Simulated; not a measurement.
# Single-point calculation of C₂H₄BF

The run: single-point calculation of C₂H₄BF. Method and program: RKS PBE-D4/def2-TZVPP.

The geometry comes from this level: PBE0-D4/def2-TZVP.

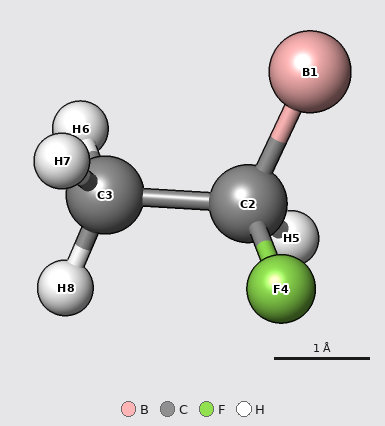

Fig. 1: The structure (ball-and-stick view, seen at a tilt; atoms are numbered from 1 in the order of the input). Bond lengths as drawn: B–C 1.58 Å, C–C 1.51 Å, C–F 1.40 Å and C–H 1.09 to 1.10 Å.

The input:
```yaml
crystal:
  periodic: [false, false, false]
  atoms:
    - {symbol: B, position_ang: [-0.926479, 1.152282, -0.685320]}
    - {symbol: C, position_ang: [-0.175958, -0.242614, -0.694457]}
    - {symbol: C, position_ang: [0.755144, -0.400362, 0.487914]}
    - {symbol: F, position_ang: [0.542114, -0.289914, -1.893049]}
    - {symbol: H, position_ang: [-0.914343, -1.059573, -0.716586]}
    - {symbol: H, position_ang: [0.182881, -0.370471, 1.419505]}
    - {symbol: H, position_ang: [1.494593, 0.402285, 0.515997]}
    - {symbol: H, position_ang: [1.276332, -1.357988, 0.435524]}
basis:
  gaussian: {orbitals: def2-TZVPP}
hamiltonian: {xc: pbe, dispersion: d4}
```

Run on 2 threads of Arm Neoverse V1, 23 GiB of memory available, shared host.

Launch command:
```bash
dft run in.yaml --threads 2 --pin off --events-out ev --progress --plain --max-ram 4352MiB
```

Log:
```
Functional definition: PBE
  name "PBE"
  cite "Perdew, Burke & Ernzerhof, Phys. Rev. Lett. 77, 3865 (1996) doi:10.1103/PhysRevLett.77.3865"
  parent pbe
  parameter kappa = 0.804
  parameter beta = 0.06672455060314922
  exchange = pbe_x(kappa = kappa, mu = beta*pi^2/3)
  correlation = pbe_c(beta = beta)
921 factors; their error is unknown
mean field evaluation 1: about -5515.3998 eV, gradient 6.1e1 eV
mean field evaluation 2: about -5496.1707 eV, gradient 1.0e2 eV
mean field evaluation 4: about -5523.8229 eV, gradient 5.8e0 eV
mean field evaluation 8: about -5523.9040 eV, gradient 2.4e-1 eV
mean field evaluation 16: about -5523.8795 eV, gradient 4.8e-4 eV
mean field -5523.87952227 eV, -202.9988282234 hartree, gradient 6.0e-5 eV, S^2 0.000000; 0 other end points of the search recorded, 0 dependent functions left out
reference -5523.87956083 eV, -202.9988296403 hartree; 15, 15 occupied and 165, 165 virtual orbitals, 921 factors
Total energy: -5524.00215513 eV, -203.0033348980 hartree
```

Summary:

| quantity | value |
| --- | --- |
| outcome | converged |
| total energy | −5524.0022 eV |
| mean-field energy | −5523.8796 eV |
| dispersion energy | −0.1226 eV |
| SCF solution under orbital rotations | stable |
| wall time | 1.7 s (CPU time 3.2 s) |
| peak memory | 0.37 GiB |
